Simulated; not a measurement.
**NaAs (quintet): correlated methods under varied settings**

Aim: run NaAs (quintet) at one geometry under a spread of methods and options, and see what each costs and gives.

Program: an electronic-structure code, Gaussian basis. Level of theory: the settings change from run to run. These are calculated values, not measurements.

25 further runs of the same task are left out: 11 for a known fault of the program, 5 that didn't finish, 9 set aside as unsound or not needed. Runs told in other sessions of the task aren't counted.

**1. What is computed**

The geometry is a PBE0/def2-TZVP stationary point (not a proven minimum) of the parent state, kept for this charge and spin. No spin-orbit coupling is included. The filled d shell of As may be among the frozen orbitals whatever the setting's name suggests.

2 atoms, charge 0, spin multiplicity 5.

Atoms are counted from 1 here; the program's logs count them from 0.

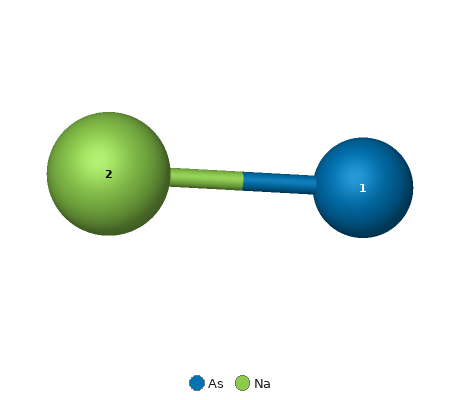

The structure; arsenic blue, sodium green; atoms are numbered from 1 in the order of the file.

**2. MP2 on ROHF/aug-cc-pVDZ**

in.yaml

```yaml
crystal:
  periodic: [false, false, false]
  atoms:
    - {symbol: As, position_ang: [0.000000, 0.000000, 0.000000]}
    - {symbol: Na, position_ang: [0.000000, 0.000000, 2.734300]}
basis:
  gaussian: {orbitals: aug-cc-pVDZ}
magnetization: {spin_polarized: false, initial_magnetization: 4}
hamiltonian: {pseudopotentials: {relativity: scalar}}
correlation: {method: mp2, electrons: outside_noble_gas}
```

Command:

```bash
$ dft run in.yaml --threads 1 --pin off --events-out ev --progress --plain --max-ram 2393MiB
```

Standard output:

```text
Functional definition: HF
  name "HF"
  cite "Fock, Z. Phys. 61, 126 (1930) doi:10.1007/BF01340294"
  parent pbe
  exchange = exact_x
  correlation = 0
679 factors; integrals over basis functions are off by at most 6.3e-4 eV
mean field evaluation 1: about -65731.0286 eV, gradient 5.5e0 eV
mean field evaluation 2: about -65731.0306 eV, gradient 5.5e0 eV
mean field evaluation 4: about -65731.6398 eV, gradient 5.6e-1 eV
mean field evaluation 8: about -65731.6466 eV, gradient 1.5e-1 eV
mean field evaluation 16: about -65730.7975 eV, gradient 3.0e0 eV
mean field -65731.64713603 eV, -2415.5934777385 hartree, gradient 3.1e-6 eV, S^2 6.000000; 2 other end points of the search recorded, 0 dependent functions left out
mean field evaluation 32: about -65730.8173 eV, gradient 2.6e0 eV
19 core orbitals not correlated: weight in the atoms' cores, before any rotation towards them, 1.000 or more for the frozen orbitals, at most 0.000 for the correlated occupied ones
reference -65731.64713603 eV, -2415.5934777385 hartree; 5, 1 occupied and 39, 43 virtual orbitals, 679 factors
second order -1.62633817 eV of doubles, -0.00189403 eV of singles
Total energy: -65733.27536823 eV, -2415.6533141682 hartree
Relativity: scalar
```

Run time: 1.8 s. Hardware: 1 thread of AMD EPYC 7B13, shared host.

**3. MRCISD+Q(4,8)/6-31G**

in.yaml

```yaml
crystal:
  periodic: [false, false, false]
  atoms:
    - {symbol: As, position_ang: [0.000000, 0.000000, 0.000000]}
    - {symbol: Na, position_ang: [0.000000, 0.000000, 2.734300]}
basis:
  gaussian: {orbitals: 6-31G}
magnetization: {spin_polarized: false, initial_magnetization: 4}
correlation: {method: fic_mrcisd_q, electrons: outside_noble_gas, active_space: {window: {electrons: 4, orbitals: 8}, states: [{multiplicity: 5, weights: [0.5, 1, 1]}]}}
accuracy: high
```

Same command.

Standard output (excerpt; [...] marks lines left out):

```text
Functional definition: HF
  name "HF"
  cite "Fock, Z. Phys. 61, 126 (1930) doi:10.1007/BF01340294"
  parent pbe
[...]
644 factors; integrals over basis functions are off by at most 3.9e-9 eV
[...]
mean field -65189.63303011 eV, -2395.6748267364 hartree, gradient 5.5e-8 eV, S^2 6.000000; 0 other end points of the search recorded, 0 dependent functions left out
reference -65189.63303011 eV, -2395.6748267364 hartree; 24, 20 occupied and 18, 22 virtual orbitals, 644 factors
state -65189.64960234 eV, -2395.6754357543 hartree
state -65188.03081931 eV, -2395.6159465752 hartree
state -65188.03081931 eV, -2395.6159465752 hartree
contracted CI cycle   1: correlation 0.00000000 eV, 0.0000000000 hartree, residual 6.12e0 eV
contracted CI cycle   2: correlation -0.58919946 eV, -0.0216526808 hartree, residual 9.79e-1 eV
[...]
contracted CI cycle   5: correlation -0.58603505 eV, -0.0215363909 hartree, residual 2.30e-2 eV
contracted CI cycle   6: correlation -0.58604997 eV, -0.0215369392 hartree, residual 7.11e-3 eV
contracted CI cycle   7: correlation -0.58605113 eV, -0.0215369816 hartree, residual 1.95e-3 eV
contracted CI cycle   8: correlation -0.58605122 eV, -0.0215369852 hartree, residual 6.39e-4 eV
contracted CI cycle   9: correlation -0.58605123 eV, -0.0215369856 hartree, residual 1.97e-4 eV
contracted CI cycle  10: correlation -0.58605123 eV, -0.0215369856 hartree, residual 4.47e-5 eV
contracted CI cycle  11: correlation -0.58605123 eV, -0.0215369856 hartree, residual 1.39e-5 eV
contracted CI cycle  12: correlation -0.58605123 eV, -0.0215369856 hartree, residual 4.66e-6 eV
state -65188.03081931 eV, -2395.6159465752 hartree; corrected -65188.62648355 eV, -2395.6378368323 hartree
state -65188.03081931 eV, -2395.6159465752 hartree; corrected -65188.62648355 eV, -2395.6378368323 hartree
Total energy: -65188.95543994 eV, -2395.6499257568 hartree
```

It took 9 s on 1 thread of AMD EPYC 7B13, shared host.

From the report: 15 determinants; active occupations (of the averaged states) 1.00, 1.00, 1.00, 0.40, 0.40, 0.20, 0.00, 0.00.

**4. CCSDT(Q)/B on UHF/6-31G***

in.yaml

```yaml
crystal:
  periodic: [false, false, false]
  atoms:
    - {symbol: As, position_ang: [0.000000, 0.000000, 0.000000]}
    - {symbol: Na, position_ang: [0.000000, 0.000000, 2.734300]}
basis:
  gaussian: {orbitals: "6-31G*"}
magnetization: {spin_polarized: true, initial_magnetization: 4}
hamiltonian: {pseudopotentials: {relativity: none}}
correlation: {method: ccsdt_q_b, electrons: outside_noble_gas}
```

Launched as before.

Standard output (excerpt; [...] marks lines left out):

```text
Functional definition: HF
  name "HF"
  cite "Fock, Z. Phys. 61, 126 (1930) doi:10.1007/BF01340294"
  parent pbe
[...]
789 factors; integrals over basis functions are off by at most 1.7e-7 eV
[...]
mean field -65190.92305000 eV, -2395.7222340927 hartree, gradient 3.5e-6 eV, S^2 6.001124; 2 other end points of the search recorded, 0 dependent functions left out
determinant -65190.92305000 eV, -2395.7222340927 hartree, with singles and doubles -65192.91326572 eV, -2395.7953731714 hartree
determinant -65189.31787855 eV, -2395.6632451301 hartree, with singles and doubles -65191.29104332 eV, -2395.7357575977 hartree
determinant -65188.73072506 eV, -2395.6416676374 hartree, with singles and doubles -65190.80071481 eV, -2395.7177383573 hartree
19 core orbitals not correlated: weight in the atoms' cores, before any rotation towards them, 1.000 or more for the frozen orbitals, at most 0.000 for the correlated occupied ones
reference -65190.92305000 eV, -2395.7222340927 hartree; 5, 1 occupied and 30, 34 virtual orbitals, 789 factors
second order -1.57905225 eV of doubles, -0.00000000 eV of singles
cycle   1  -1.89598849 eV  change   -3.2e-1 eV  update   4.5e-2
[...]
cycle  12  -2.02794171 eV  change   -3.1e-7 eV  update   3.0e-7
perturbative correction -0.00193899 eV, -0.0000712567 hartree
Total energy: -65192.95293070 eV, -2395.7968308325 hartree
```

It took 8 s on 1 thread of AMD EPYC 7B13, shared host.

From the report: ⟨S²⟩ of the determinant 6.001 (pure quintet: 6.00); correlation -2.0299 eV; T1 0.012; largest double amplitude 0.04.

**5. CCSDT on ROHF/cc-pVDZ**

in.yaml

```yaml
crystal:
  periodic: [false, false, false]
  atoms:
    - {symbol: As, position_ang: [0.000000, 0.000000, 0.000000]}
    - {symbol: Na, position_ang: [0.000000, 0.000000, 2.734300]}
basis:
  gaussian: {orbitals: cc-pVDZ}
magnetization: {spin_polarized: false, initial_magnetization: 4}
correlation: {method: ccsdt, electrons: outside_noble_gas}
output: {forces: true}
```

The command is unchanged.

Standard output (excerpt; [...] marks lines left out):

```text
Functional definition: HF
  name "HF"
  cite "Fock, Z. Phys. 61, 126 (1930) doi:10.1007/BF01340294"
  parent pbe
[...]
843 factors; integrals over basis functions are off by at most 1.5e-7 eV
[...]
mean field -65198.32746956 eV, -2395.9943414927 hartree, gradient 1.1e-6 eV, S^2 6.000000; 4 other end points of the search recorded, 0 dependent functions left out
determinant -65198.32746956 eV, -2395.9943414927 hartree, with singles and doubles -65200.31516268 eV, -2396.0673878677 hartree
determinant -65196.72142466 eV, -2395.9353204313 hartree, with singles and doubles -65198.70142719 eV, -2396.0080841820 hartree
determinant -65196.19212066 eV, -2395.9158688679 hartree, with singles and doubles -65198.24624546 eV, -2395.9913565621 hartree
19 core orbitals not correlated: weight in the atoms' cores, before any rotation towards them, 1.000 or more for the frozen orbitals, at most 0.000 for the correlated occupied ones
reference -65198.32746956 eV, -2395.9943414927 hartree; 5, 1 occupied and 21, 25 virtual orbitals, 843 factors
second order -1.57383728 eV of doubles, -0.00149681 eV of singles
cycle   1  -1.89602714 eV  change   -3.2e-1 eV  update   4.5e-2
[...]
cycle  12  -2.02436523 eV  change   -3.9e-7 eV  update   3.6e-7
[...]
Total energy: -65200.35183479 eV, -2396.0687355429 hartree
Atom 0 at     0.000000     0.000000     0.000000 Å, force     0.000000     0.000000    -1.211795 eV/Å
Atom 1 at     0.000000     0.000000     2.734300 Å, force     0.000000    -0.000000     1.211795 eV/Å
Dipole moment:    -0.000000     0.000000    -0.769975 e Å
```

Wall time 8.5 s (1 thread of AMD EPYC 7B13, shared host).

From the report: correlation -2.0244 eV; T1 0.012; largest double amplitude 0.04.

**6. CASSCF(6,9)/cc-pVDZ**

in.yaml: that of step 5 with these lines changed.

```diff
@@ -8,3 +8,2 @@
 magnetization: {spin_polarized: false, initial_magnetization: 4}
-correlation: {method: ccsdt, electrons: outside_noble_gas}
-output: {forces: true}
+correlation: {active_space: {window: {electrons: 6, orbitals: 9}}}
```

Launched as before.

Standard output:

```text
Functional definition: HF
  name "HF"
  cite "Fock, Z. Phys. 61, 126 (1930) doi:10.1007/BF01340294"
  parent pbe
  exchange = exact_x
  correlation = 0
496 factors; integrals over basis functions are off by at most 3.1e-4 eV
mean field evaluation 1: about -65197.8552 eV, gradient 5.4e0 eV
mean field evaluation 2: about -65197.8678 eV, gradient 5.4e0 eV
mean field evaluation 4: about -65198.3235 eV, gradient 4.3e-1 eV
mean field evaluation 8: about -65198.3274 eV, gradient 3.4e-4 eV
mean field -65198.32738582 eV, -2395.9943384153 hartree, gradient 2.3e-6 eV, S^2 6.000000; 0 other end points of the search recorded, 0 dependent functions left out
reference -65198.32738582 eV, -2395.9943384153 hartree; 24, 20 occupied and 21, 25 virtual orbitals, 496 factors
state -65199.49349017 eV, -2396.0371919598 hartree
Total energy: -65199.49349017 eV, -2396.0371919598 hartree
```

It took 6 s on 1 thread of AMD EPYC 7B13, shared host.

From the report: 1,134 determinants; active occupations 1.97, 1.00, 1.00, 1.00, 1.00, 0.01, 0.01, 0.01, 0.01.

**7. CCSDT(Q) on UHF/cc-pVDZ**

in.yaml

```yaml
crystal:
  periodic: [false, false, false]
  atoms:
    - {symbol: As, position_ang: [0.000000, 0.000000, 0.000000]}
    - {symbol: Na, position_ang: [0.000000, 0.000000, 2.734300]}
basis:
  gaussian: {orbitals: cc-pVDZ}
magnetization: {spin_polarized: true, initial_magnetization: 4}
hamiltonian: {pseudopotentials: {relativity: scalar}}
correlation: {method: ccsdt_q, electrons: outside_noble_gas}
output: {forces: true}
```

The command is unchanged.

Standard output (excerpt; [...] marks lines left out):

```text
Functional definition: HF
  name "HF"
  cite "Fock, Z. Phys. 61, 126 (1930) doi:10.1007/BF01340294"
  parent pbe
[...]
844 factors; integrals over basis functions are off by at most 1.5e-7 eV
[...]
mean field -65731.63193934 eV, -2415.5929192705 hartree, gradient 1.6e-6 eV, S^2 6.000860; 2 other end points of the search recorded, 0 dependent functions left out
determinant -65731.63193934 eV, -2415.5929192705 hartree, with singles and doubles -65733.60304830 eV, -2415.6653561886 hartree
determinant -65730.01551885 eV, -2415.5335169130 hartree, with singles and doubles -65731.97734059 eV, -2415.6056125320 hartree
determinant -65729.49701230 eV, -2415.5144621489 hartree, with singles and doubles -65731.53518896 eV, -2415.5893637593 hartree
19 core orbitals not correlated: weight in the atoms' cores, before any rotation towards them, 1.000 or more for the frozen orbitals, at most 0.000 for the correlated occupied ones
reference -65731.63193934 eV, -2415.5929192705 hartree; 5, 1 occupied and 21, 25 virtual orbitals, 844 factors
second order -1.56277705 eV of doubles, -0.00000000 eV of singles
cycle   1  -1.88043347 eV  change   -3.2e-1 eV  update   4.5e-2
[...]
cycle  12  -2.00679534 eV  change   -3.8e-7 eV  update   3.3e-7
perturbative correction -0.00192318 eV, -0.0000706755 hartree
[...]
Total energy: -65733.64065786 eV, -2415.6667383144 hartree
Relativity: scalar
Atom 0 at     0.000000     0.000000     0.000000 Å, force     0.000000     0.000000    -1.176407 eV/Å
Atom 1 at     0.000000     0.000000     2.734300 Å, force     0.000000    -0.000000     1.176407 eV/Å
Dipole moment:    -0.000000    -0.000000    -0.756388 e Å
```

It took 15 s on 1 thread of AMD EPYC 7B13, shared host.

From the report: ⟨S²⟩ of the determinant 6.001 (pure quintet: 6.00); correlation -2.0087 eV; T1 0.012; largest double amplitude 0.04.

**8. All runs side by side**

Where basis and cores are those of an earlier FCI/cc-pVDZ run (-65200.3544 eV), and the records show the same count of frozen orbitals and kind of state, the miss against it is given; a blank cell means that this couldn't be shown.

```
                                       level         correlated  functions  energy (eV)  from FCI (meV)   time
    MP2 on ROHF/aug-cc-pVDZ (relativity set)  outside noble gas         63  -65733.2754                  1.8 s
MRCISD+Q(4,8)/6-31G (mean of several states)  outside noble gas         42  -65188.9554                    9 s
                    CCSDT(Q)/B on UHF/6-31G*  outside noble gas         54  -65192.9529                    8 s
                       CCSDT on ROHF/cc-pVDZ  outside noble gas         45  -65200.3518             2.6  8.5 s
                         CASSCF(6,9)/cc-pVDZ                            45  -65199.4935           860.9    6 s
    CCSDT(Q) on UHF/cc-pVDZ (relativity set)  outside noble gas         45  -65733.6407                   15 s
```

**9. What came out**

| quantity | value |
| --- | --- |
| runs | 6 |
| quickest | MP2 on ROHF/aug-cc-pVDZ (relativity set), 1.8 s |
| slowest | CCSDT(Q) on UHF/cc-pVDZ (relativity set), 15 s |

In words: Total energies in different bases, with other cores or another treatment of relativity can't be set against each other. «valence» and «outside noble gas» are the program's key words; the logs give how many orbitals each freezes, and for Ga to Kr the 3d shell needn't follow the word's plain sense. CCSDT(Q) on UHF/cc-pVDZ (relativity set) took 8 times as long as MP2 on ROHF/aug-cc-pVDZ (relativity set); the jobs differ in more than the method. Hartree-Fock, CASSCF and CASCI lack dynamic correlation by design.
